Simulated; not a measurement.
# ε₂ of LiF by LDA, r²SCAN and PBEsol

Griceite (LiF), cubic, space group Fm3̄m (No. 225), with a = 4.028 Å. The same cell was run with LDA, r²SCAN and PBEsol on 14 × 14 × 14 k-points with the bands interpolated in between, from independent transitions between the bands. The plot shows ε₂.

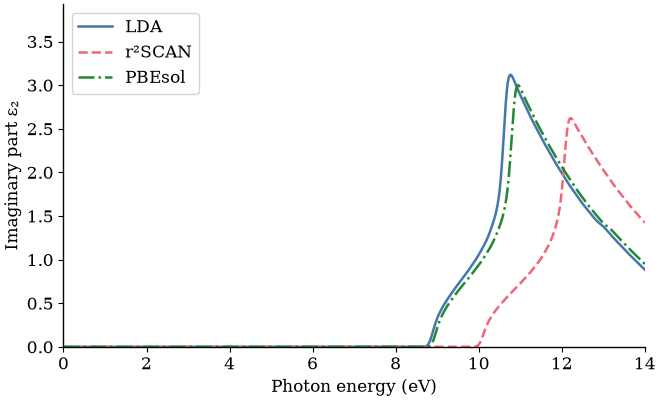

```
functional  smallest vertical gap (eV)    ε∞  one peak of ε₂ (eV)
       LDA                        8.84  2.15                 10.8
    r²SCAN                       10.06  1.98                 12.2
    PBEsol                        8.92  2.12                 10.9
```

r²SCAN opens the widest vertical gap, 10.06 eV, 1.22 eV more than LDA, and has the lowest ε∞. Moved up by 1.45 eV, the curve of LDA stays within 16 % of the tallest peak from that of r²SCAN. No excitons are included, and in a crystal with so wide a gap they dominate the measured onset. Local fields are left out. All of these functionals as a rule give too small a gap.

Values given without a source come from calculations.

Run times and hardware (SCF, optical response and bands, LiF, 2 atoms, k-mesh 10×10×10, dense mesh 14×14×14), all on 4 threads of Intel Xeon Platinum 8375C at 2.90GHz (Ice Lake), shared host:

| level | cutoff | wall time |
| --- | --- | --- |
| PBEsol | 420 eV | 2 s |
| LDA | 420 eV | 2.1 s |
| r2SCAN | 500 eV | 3.3 s |
